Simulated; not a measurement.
**BSCl: basis-set convergence**

How large a basis does BSCl need? Two functionals and correlated methods are run in growing sets.

Program: an electronic-structure code, Gaussian basis. Level of theory: one geometry, several basis sets. These are calculated values, not measurements.

The runs, in order: PBE0-D4/def2-SVP; ωB97M-V/def2-SVP; PBE0-D4/def2-QZVPP; ωB97M-V/def2-QZVPP; CCSD(T)/cc-pV(D+d)Z; CCSD(T)/cc-pV(T+d)Z; CCSD(T)/cc-pV(Q+d)Z; the functionals' def2-TZVPP values are taken from earlier runs.

## Step 1: The geometry

The geometry comes from an earlier relaxation with PBE0-D4/def2-TZVP; it is a stationary point.

SMILES `S=BCl`, 3 atoms, charge 0, spin multiplicity 1.

Atoms are counted from 1 here; the program's logs count them from 0.

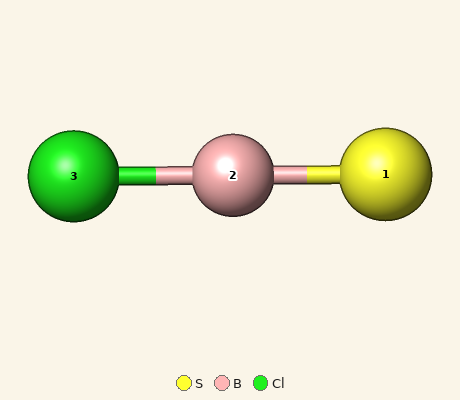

The structure; sulfur yellow, boron pink, chlorine green; atoms are numbered from 1 in the order of the file.

## Step 2: PBE0-D4 in def2-SVP

File in.yaml:

```yaml
crystal:
  periodic: [false, false, false]
  atoms:
    - {symbol: S, position_ang: [-1.049205, 1.165341, -0.443974]}
    - {symbol: B, position_ang: [-0.015259, 0.016922, -0.006463]}
    - {symbol: Cl, position_ang: [1.064463, -1.182273, 0.450427]}
basis:
  gaussian: {orbitals: def2-SVP}
hamiltonian: {xc: pbe0, dispersion: d4}
output: {orbitals: {seedname: orbitals}}
```

Started as:

```console
$ dft run in.yaml --threads 2 --pin off --events-out ev --progress --plain --max-ram 32768MiB --backend cpu
```

The log of the run:

```text
Functional definition: PBE0
  name "PBE0"
  cite "Adamo & Barone, J. Chem. Phys. 110, 6158 (1999) doi:10.1063/1.478522"
  cite "Perdew, Burke & Ernzerhof, Phys. Rev. Lett. 77, 3865 (1996) doi:10.1103/PhysRevLett.77.3865"
  parent pbe
  parameter a = 0.25
  parameter kappa = 0.804
  parameter beta = 0.06672455060314922
  exchange = (1 - a)*pbe_x(kappa = kappa, mu = beta*pi^2/3) + a*exact_x
  correlation = pbe_c(beta = beta)
464 factors; integrals over basis functions are off by at most 1.1e-3 eV
mean field evaluation 1: about -24018.4629 eV, gradient 1.4e1 eV
mean field evaluation 2: about -24018.4976 eV, gradient 1.5e1 eV
mean field evaluation 4: about -24019.1390 eV, gradient 1.6e0 eV
mean field evaluation 8: about -24019.2154 eV, gradient 1.9e-1 eV
mean field evaluation 16: about -24019.2155 eV, gradient 4.7e-5 eV
mean field -24019.21548465 eV, -882.6898882518 hartree, gradient 4.7e-5 eV, S^2 0.000000; 0 other end points of the search recorded, 0 dependent functions left out
reference -24019.21550112 eV, -882.6898888570 hartree; 19, 19 occupied and 31, 31 virtual orbitals, 464 factors
Total energy: -24019.27890117 eV, -882.6922187661 hartree
```

It took 0.77 s on 2 threads of AMD EPYC 7R13, shared host.

## Step 3: ωB97M-V in def2-SVP

Edit in.yaml of step 2 so:

```diff
@@ -8,3 +8,3 @@
   gaussian: {orbitals: def2-SVP}
-hamiltonian: {xc: pbe0, dispersion: d4}
+hamiltonian: {xc: {name: wB97M-V}}
 output: {orbitals: {seedname: orbitals}}
```

The command is unchanged.

The log of the run:

```text
Functional definition: wB97M-V
  name "wB97M-V"
  cite "Mardirossian & Head-Gordon, J. Chem. Phys. 144, 214110 (2016) doi:10.1063/1.4952647"
  cite "Becke, J. Chem. Phys. 107, 8554 (1997) doi:10.1063/1.475007"
  cite "Vydrov & Van Voorhis, J. Chem. Phys. 133, 244103 (2010) doi:10.1063/1.3521275"
  # Of w^i u^j: cxij and so on, Table III.
  parameter omega = 0.3/bohr
  parameter cx = 0.15
  parameter cx01 = 1.007
  parameter cx10 = 0.259
  parameter css00 = 0.443
  parameter css04 = -1.437
  parameter css10 = -4.535
  parameter css20 = -3.390
  parameter css43 = 4.278
  parameter cos00 = 1.000
  parameter cos10 = 1.358
  parameter cos20 = 2.924
  parameter cos21 = -8.812
  parameter cos60 = -1.390
  parameter cos61 = 9.142
  parameter b = 6.0
  parameter c = 0.01
  gx(w, u) = 1 - cx + cx01*u + cx10*w
  gss(w, u) = css00 + css04*u^4 + css10*w + css20*w^2 + css43*w^4*u^3
  gos(w, u) = cos00 + cos10*w + (cos20 + cos21*u)*w^2 + (cos60 + cos61*u)*w^6
  exchange = spin_sum(e_x_unif_sr(omega)*gx(b97_w, b97_u_x)) + cx*exact_x_sr(omega) + exact_x_lr(omega)
  correlation = spin_sum(e_c_pw_mod_same_spin*gss(b97_w, b97_u_same))
      + integral(e_c_pw_mod_opposite_spin*gos(b97_w_opposite, b97_u_opposite)) + vv10(b, c)
464 factors; integrals over basis functions are off by at most 1.1e-3 eV
128 factors; integrals over basis functions are off by at most 1.5e-5 eV
mean field evaluation 1: about -24025.7907 eV, gradient 1.6e1 eV
mean field evaluation 2: about -24025.9323 eV, gradient 1.7e1 eV
mean field evaluation 4: about -24026.7403 eV, gradient 6.9e-1 eV
mean field evaluation 8: about -24026.7834 eV, gradient 1.8e-2 eV
mean field evaluation 16: about -24026.7834 eV, gradient 1.5e-5 eV
mean field -24026.78337530 eV, -882.9680031035 hartree, gradient 1.5e-5 eV, S^2 0.000000; 0 other end points of the search recorded, 0 dependent functions left out
reference -24026.78340194 eV, -882.9680040825 hartree; 19, 19 occupied and 31, 31 virtual orbitals, 464 factors
Total energy: -24026.78340194 eV, -882.9680040825 hartree
```

It took 2.6 s on 2 threads of AMD EPYC 7R13, shared host.

## Step 4: PBE0-D4 in def2-QZVPP

Edit in.yaml of step 3 so:

```diff
@@ -7,4 +7,4 @@
 basis:
-  gaussian: {orbitals: def2-SVP}
-hamiltonian: {xc: {name: wB97M-V}}
+  gaussian: {orbitals: "def2-QZVPP.json"}
+hamiltonian: {xc: pbe0, dispersion: d4}
 output: {orbitals: {seedname: orbitals}}
```

Same command.

The log of the run:

```text
Functional definition: PBE0
  name "PBE0"
  cite "Adamo & Barone, J. Chem. Phys. 110, 6158 (1999) doi:10.1063/1.478522"
  cite "Perdew, Burke & Ernzerhof, Phys. Rev. Lett. 77, 3865 (1996) doi:10.1103/PhysRevLett.77.3865"
  parent pbe
  parameter a = 0.25
  parameter kappa = 0.804
  parameter beta = 0.06672455060314922
  exchange = (1 - a)*pbe_x(kappa = kappa, mu = beta*pi^2/3) + a*exact_x
  correlation = pbe_c(beta = beta)
931 factors; their error is unknown
mean field evaluation 1: about -24027.2419 eV, gradient 2.3e1 eV
mean field evaluation 2: about -24027.1530 eV, gradient 2.5e1 eV
mean field evaluation 4: about -24028.5847 eV, gradient 1.8e0 eV
mean field evaluation 8: about -24028.5924 eV, gradient 1.2e-2 eV
mean field evaluation 16: about -24028.6183 eV, gradient 2.6e-5 eV
mean field -24028.61832926 eV, -883.0354364178 hartree, gradient 2.6e-5 eV, S^2 0.000000; 0 other end points of the search recorded, 0 dependent functions left out
reference -24028.61835466 eV, -883.0354373513 hartree; 19, 19 occupied and 178, 178 virtual orbitals, 931 factors
Total energy: -24028.68175472 eV, -883.0377672604 hartree
```

It took 5 s on 2 threads of AMD EPYC 7R13, shared host; peak memory 0.38 GiB.

## Step 5: ωB97M-V in def2-QZVPP

Edit in.yaml of step 4 so:

```diff
@@ -8,3 +8,3 @@
   gaussian: {orbitals: "def2-QZVPP.json"}
-hamiltonian: {xc: pbe0, dispersion: d4}
+hamiltonian: {xc: {name: wB97M-V}}
 output: {orbitals: {seedname: orbitals}}
```

The command is unchanged.

The log of the run:

```text
Functional definition: wB97M-V
  name "wB97M-V"
  cite "Mardirossian & Head-Gordon, J. Chem. Phys. 144, 214110 (2016) doi:10.1063/1.4952647"
  cite "Becke, J. Chem. Phys. 107, 8554 (1997) doi:10.1063/1.475007"
  cite "Vydrov & Van Voorhis, J. Chem. Phys. 133, 244103 (2010) doi:10.1063/1.3521275"
  # Of w^i u^j: cxij and so on, Table III.
  parameter omega = 0.3/bohr
  parameter cx = 0.15
  parameter cx01 = 1.007
  parameter cx10 = 0.259
  parameter css00 = 0.443
  parameter css04 = -1.437
  parameter css10 = -4.535
  parameter css20 = -3.390
  parameter css43 = 4.278
  parameter cos00 = 1.000
  parameter cos10 = 1.358
  parameter cos20 = 2.924
  parameter cos21 = -8.812
  parameter cos60 = -1.390
  parameter cos61 = 9.142
  parameter b = 6.0
  parameter c = 0.01
  gx(w, u) = 1 - cx + cx01*u + cx10*w
  gss(w, u) = css00 + css04*u^4 + css10*w + css20*w^2 + css43*w^4*u^3
  gos(w, u) = cos00 + cos10*w + (cos20 + cos21*u)*w^2 + (cos60 + cos61*u)*w^6
  exchange = spin_sum(e_x_unif_sr(omega)*gx(b97_w, b97_u_x)) + cx*exact_x_sr(omega) + exact_x_lr(omega)
  correlation = spin_sum(e_c_pw_mod_same_spin*gss(b97_w, b97_u_same))
      + integral(e_c_pw_mod_opposite_spin*gos(b97_w_opposite, b97_u_opposite)) + vv10(b, c)
887 factors; their error is unknown
152 factors; integrals over basis functions are off by at most 3.9e-5 eV
mean field evaluation 1: about -24035.1330 eV, gradient 1.7e1 eV
mean field evaluation 2: about -24035.4675 eV, gradient 1.6e1 eV
mean field evaluation 4: about -24036.0602 eV, gradient 1.1e0 eV
mean field evaluation 8: about -24036.0778 eV, gradient 4.1e-2 eV
mean field -24036.07777162 eV, -883.3095658684 hartree, gradient 4.4e-5 eV, S^2 0.000000; 0 other end points of the search recorded, 0 dependent functions left out
reference -24036.07781140 eV, -883.3095673304 hartree; 19, 19 occupied and 178, 178 virtual orbitals, 887 factors
Total energy: -24036.07781140 eV, -883.3095673304 hartree
```

It took 13 s on 2 threads of AMD EPYC 7R13, shared host; peak memory 0.46 GiB.

## Step 6: Density functionals: the series

The def2-TZVPP values come from earlier runs at the same geometry.

```csv
functional,basis,functions,energy (eV),from the largest (eV),HOMO (eV),LUMO (eV)
PBE0-D4,def2-SVP,50,-24019.2789,9.403,-8.17,-0.60
PBE0-D4,def2-TZVPP,115,-24027.9603,0.721,-8.24,-0.93
PBE0-D4,def2-QZVPP,197,-24028.6818,0.000,-8.27,-1.00
ωB97M-V,def2-SVP,50,-24026.7834,9.294,-10.21,1.59
ωB97M-V,def2-TZVPP,115,-24035.4020,0.676,-10.33,1.20
ωB97M-V,def2-QZVPP,197,-24036.0778,0.000,-10.36,1.09
```

## Step 7: CCSD(T) in cc-pV(D+d)Z

Edit in.yaml of step 5 so:

```diff
@@ -7,4 +7,3 @@
 basis:
-  gaussian: {orbitals: "def2-QZVPP.json"}
-hamiltonian: {xc: {name: wB97M-V}}
-output: {orbitals: {seedname: orbitals}}
+  gaussian: {orbitals: "cc-pV(D+d)Z.json"}
+correlation: {method: ccsd_t}
```

The command is unchanged.

The log of the run:

```text
Functional definition: HF
  name "HF"
  cite "Fock, Z. Phys. 61, 126 (1930) doi:10.1007/BF01340294"
  parent pbe
  exchange = exact_x
  correlation = 0
599 factors; integrals over basis functions are off by at most 8.7e-4 eV
mean field evaluation 1: about -23993.1455 eV, gradient 1.7e1 eV
mean field evaluation 2: about -23993.4637 eV, gradient 1.8e1 eV
mean field evaluation 4: about -23994.7303 eV, gradient 1.9e0 eV
mean field evaluation 8: about -23994.7645 eV, gradient 1.6e-1 eV
mean field evaluation 16: about -23993.9106 eV, gradient 1.2e1 eV
mean field -23994.76467405 eV, -881.7913375357 hartree, gradient 8.1e-6 eV, S^2 0.000000; 0 other end points of the search recorded, 0 dependent functions left out
11 core orbitals not correlated: weight in the atoms' cores, before any rotation towards them, 1.000 or more for the frozen orbitals, at most 0.000 for the correlated occupied ones
reference -23994.76467405 eV, -881.7913375357 hartree; 8, 8 occupied and 41, 41 virtual orbitals, 599 factors
second order -9.31780311 eV of doubles, -0.00000000 eV of singles
cycle   1  -9.69852806 eV  change   -3.8e-1 eV  update   9.0e-2
cycle   2  -9.94807015 eV  change   -2.5e-1 eV  update   2.7e-2
cycle   3  -10.01850505 eV  change   -7.0e-2 eV  update   1.6e-2
cycle   4  -10.01425707 eV  change    4.2e-3 eV  update   3.6e-3
cycle   5  -10.01329394 eV  change    9.6e-4 eV  update   1.2e-3
cycle   6  -10.01317836 eV  change    1.2e-4 eV  update   3.0e-4
cycle   7  -10.01315132 eV  change    2.7e-5 eV  update   1.0e-4
cycle   8  -10.01319427 eV  change   -4.3e-5 eV  update   2.9e-5
cycle   9  -10.01319065 eV  change    3.6e-6 eV  update   8.8e-6
perturbative correction -0.40002389 eV, -0.0147006069 hartree
Total energy: -24005.17788860 eV, -882.1740161119 hartree
```

Wall time 1.9 s (2 threads of AMD EPYC 7R13, shared host).

## Step 8: CCSD(T) in cc-pV(T+d)Z

Edit in.yaml of step 7 so:

```diff
@@ -7,3 +7,4 @@
 basis:
-  gaussian: {orbitals: "cc-pV(D+d)Z.json"}
+  gaussian: {orbitals: "cc-pV(T+d)Z.json"}
 correlation: {method: ccsd_t}
+output: {orbitals: {seedname: orbitals}}
```

Launched as before.

The log of the run:

```text
Functional definition: HF
  name "HF"
  cite "Fock, Z. Phys. 61, 126 (1930) doi:10.1007/BF01340294"
  parent pbe
  exchange = exact_x
  correlation = 0
647 factors; integrals over basis functions are off by at most 8.6e-4 eV
mean field evaluation 1: about -23994.2400 eV, gradient 1.7e1 eV
mean field evaluation 2: about -23994.4620 eV, gradient 1.8e1 eV
mean field evaluation 4: about -23995.6171 eV, gradient 2.1e0 eV
mean field evaluation 8: about -23995.6487 eV, gradient 2.0e-1 eV
mean field evaluation 16: about -23994.2400 eV, gradient 1.7e1 eV
mean field -23995.64900688 eV, -881.8238361679 hartree, gradient 3.5e-6 eV, S^2 0.000000; 0 other end points of the search recorded, 0 dependent functions left out
11 core orbitals not correlated: weight in the atoms' cores, before any rotation towards them, 1.000 or more for the frozen orbitals, at most 0.000 for the correlated occupied ones
reference -23995.64900688 eV, -881.8238361679 hartree; 8, 8 occupied and 89, 89 virtual orbitals, 647 factors
second order -12.08795350 eV of doubles, -0.00000000 eV of singles
cycle   1  -12.46556865 eV  change   -3.8e-1 eV  update   9.3e-2
cycle   2  -12.77150703 eV  change   -3.1e-1 eV  update   2.9e-2
cycle   3  -12.86065772 eV  change   -8.9e-2 eV  update   1.6e-2
cycle   4  -12.85225593 eV  change    8.4e-3 eV  update   4.1e-3
cycle   5  -12.85072918 eV  change    1.5e-3 eV  update   1.6e-3
cycle   6  -12.85081388 eV  change   -8.5e-5 eV  update   4.2e-4
cycle   7  -12.85073777 eV  change    7.6e-5 eV  update   1.5e-4
cycle   8  -12.85077776 eV  change   -4.0e-5 eV  update   4.0e-5
cycle   9  -12.85078089 eV  change   -3.1e-6 eV  update   1.3e-5
perturbative correction -0.70263063 eV, -0.0258211994 hartree
Total energy: -24009.20241840 eV, -882.3219148545 hartree
```

Run time: 5.5 s. Hardware: 2 threads of AMD EPYC 7R13, shared host; peak memory 0.3 GiB.

## Step 9: CCSD(T) in cc-pV(Q+d)Z

Edit in.yaml of step 8 so:

```diff
@@ -7,4 +7,3 @@
 basis:
-  gaussian: {orbitals: "cc-pV(T+d)Z.json"}
+  gaussian: {orbitals: "cc-pV(Q+d)Z.json"}
 correlation: {method: ccsd_t}
-output: {orbitals: {seedname: orbitals}}
```

Started as:

```console
$ dft run in.yaml --threads 2 --pin off --events-out ev --progress --plain --max-ram 32768MiB --backend cuda --devices 0, --max-vram 18GiB
```

The log of the run:

```text
Functional definition: HF
  name "HF"
  cite "Fock, Z. Phys. 61, 126 (1930) doi:10.1007/BF01340294"
  parent pbe
  exchange = exact_x
  correlation = 0
1125 factors; integrals over basis functions are off by at most 8.0e-4 eV
mean field evaluation 1: about -23994.6132 eV, gradient 1.7e1 eV
mean field evaluation 2: about -23994.7352 eV, gradient 1.7e1 eV
mean field evaluation 4: about -23995.8360 eV, gradient 2.2e0 eV
mean field evaluation 8: about -23995.8662 eV, gradient 2.1e-1 eV
mean field evaluation 16: about -23994.6132 eV, gradient 1.7e1 eV
mean field -23995.86658037 eV, -881.8318318459 hartree, gradient 1.8e-6 eV, S^2 0.000000; 0 other end points of the search recorded, 0 dependent functions left out
11 core orbitals not correlated: weight in the atoms' cores, before any rotation towards them, 1.000 or more for the frozen orbitals, at most 0.000 for the correlated occupied ones
reference -23995.86658037 eV, -881.8318318459 hartree; 8, 8 occupied and 164, 164 virtual orbitals, 1125 factors
second order -13.14939429 eV of doubles, -0.00000000 eV of singles
cycle   1  -13.39746923 eV  change   -2.5e-1 eV  update   9.3e-2
cycle   2  -13.70780548 eV  change   -3.1e-1 eV  update   3.0e-2
cycle   3  -13.79978691 eV  change   -9.2e-2 eV  update   1.6e-2
cycle   4  -13.79069257 eV  change    9.1e-3 eV  update   4.1e-3
cycle   5  -13.78896291 eV  change    1.7e-3 eV  update   1.8e-3
cycle   6  -13.78909960 eV  change   -1.4e-4 eV  update   4.5e-4
cycle   7  -13.78898859 eV  change    1.1e-4 eV  update   1.7e-4
cycle   8  -13.78902919 eV  change   -4.1e-5 eV  update   4.3e-5
cycle   9  -13.78904123 eV  change   -1.2e-5 eV  update   1.4e-5
perturbative correction -0.79486732 eV, -0.0292108351 hartree
Total energy: -24010.45048892 eV, -882.3677805998 hartree
```

It took 19 s on 1 × H100 (card shared with other runs) with 2 threads of AMD EPYC 7R13, shared host; peak host memory 0.75 GiB.

The pieces so far (eV):

```csv
basis,HF,MP2 correlation,CCSD correlation,(T),total
cc-pV(D+d)Z,-23994.7647,-9.3178,-10.0132,-0.4000,-24005.1779
cc-pV(T+d)Z,-23995.6490,-12.0880,-12.8508,-0.7026,-24009.2024
cc-pV(Q+d)Z,-23995.8666,-13.1494,-13.7890,-0.7949,-24010.4505
```

## Step 10: Extrapolating to the complete basis

This step is arithmetic on the last runs, with X = 3 and 4: exp(−5.46√X) for Hartree-Fock, X^−3.05 for correlation.

```csv
level,energy at the limit (eV)
HF,-23995.9321
MP2,-24009.8372
CCSD,-24010.3891
CCSD(T),-24011.2496
```

```csv
basis,HF above its limit (eV),share of the MP2 correlation limit (%)
cc-pV(D+d)Z,1.167,67.0
cc-pV(T+d)Z,0.283,86.9
cc-pV(Q+d)Z,0.066,94.6
```

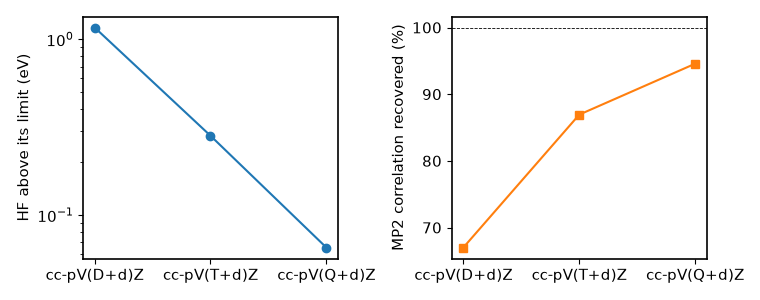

Hartree-Fock converges fast with the basis, correlation slowly.

## Step 11: Summary of results

| quantity | value |
| --- | --- |
| MP2 correlation recovered, cc-pV(D+d)Z | 67.0 % |
| MP2 correlation recovered, cc-pV(T+d)Z | 86.9 % |
| MP2 correlation recovered, cc-pV(Q+d)Z | 94.6 % |
| CCSD(T) limit from def2 sets (earlier runs) minus this one | -107 meV |
| PBE0-D4: double and triple zeta above quadruple | 9.40, 0.72 eV |
| ωB97M-V: double and triple zeta above quadruple | 9.29, 0.68 eV |

**Reading.** PBE0-D4 gains 8.68 eV from double to triple zeta, then 0.72 eV more. In cc-pV(D+d)Z MP2 holds 67 % of its limit, in cc-pV(Q+d)Z 95 %, while Hartree-Fock is within 0.066 eV in the largest set. A limit from the def2 sets, made apart, differs by 107 meV, a least measure of the doubt on such a limit. Total energies overstate the basis error of differences, where much of it tends to cancel. The LUMO of ωB97M-V is positive and keeps falling with the basis (1.59 to 1.09 eV): an unbound level that the basis holds in place.

For PBE0-D4 the largest set took about 6 times as long as the smallest (5 s against 0.77 s).
